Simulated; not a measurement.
# Energies of collinear orders in CuSiO₃

CuSiO₃ (space group Pmma, No. 51), with a = 8.958 Å, b = 2.860 Å and c = 4.918 Å. Several collinear patterns were run to self-consistency, and a Heisenberg model was made from the exchange couplings of one of them. Level: PBE+U, with U = 6 eV on Cu d.

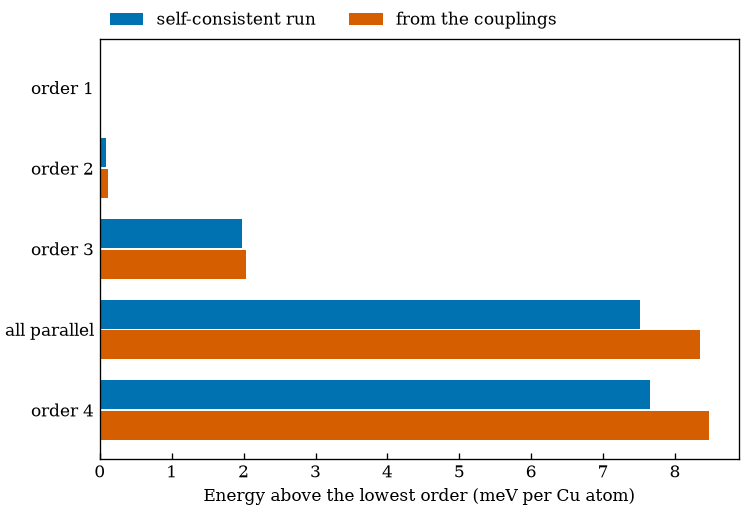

The table tells how many Cu neighbours at a given distance are antiparallel, for the strongest couplings that tell these orders apart (J in meV). Turning one neighbour from parallel to antiparallel adds 2J to the energy per atom. Other couplings, not listed, change the energies by up to 0.19 meV.

| order | of 2 at 2.86 Å (J = −1.57) | of 2 at 4.48 Å (J = −0.46) | of 8 at 7.24 Å (J = 0.01) | of 2 at 8.58 Å (J = −0.03) | self-consistent (meV) | from couplings (meV) |
| --- | --- | --- | --- | --- | --- | --- |
| order 1 | 2 | 2 | 0 | 2 | 0.00 | 0.00 |
| order 2 | 2 | 2 | 8 | 2 | 0.08 | 0.12 |
| order 3 | 2 | 0 | 0 | 2 | 1.98 | 2.03 |
| all parallel | 0 | 0 | 0 | 0 | 7.51 | 8.35 |
| order 4 | 0 | 0 | 8 | 0 | 7.65 | 8.47 |

Of the five collinear orders, order 1 is lowest, 0.08 meV under order 2. By the couplings that comes mainly from the neighbours at 7.24 Å, of which 0 point the other way in order 1 and 8 in order 2. Order 4 costs the most, 7.65 meV. Other patterns weren't tried. The couplings were taken from small rotations of the moments in the lowest state alone, yet they place the other orders to within 0.85 meV. The measured Néel temperature is about 8 K (arXiv:0903.3901); whether that order has the same pattern isn't checked here. The cell is a computed one from the Materials Project, not a measured one.

What the underlying runs cost (PBE+U, spin-polarised, CuSiO3, cutoff 420 eV), all on 4 threads of Arm Neoverse V1, shared host:

| run | atoms | k-mesh | runs | wall time |
| --- | --- | --- | --- | --- |
| SCF | 10 | 4×10×6 | 1 | 27 s |
| SCF | 20 | 4×10×3 | 1 | 24 s |
| SCF | 20 | 4×6×6 | 2 | 31 s each |
| SCF | 20 | 4×5×6 | 1 | 27 s |
| SCF, exchange couplings and bands, from a saved state | 20 | 4×5×6 | 1 | 87 min |

Each time is that of one step. Some steps read the files of earlier runs, which need not all be listed here.
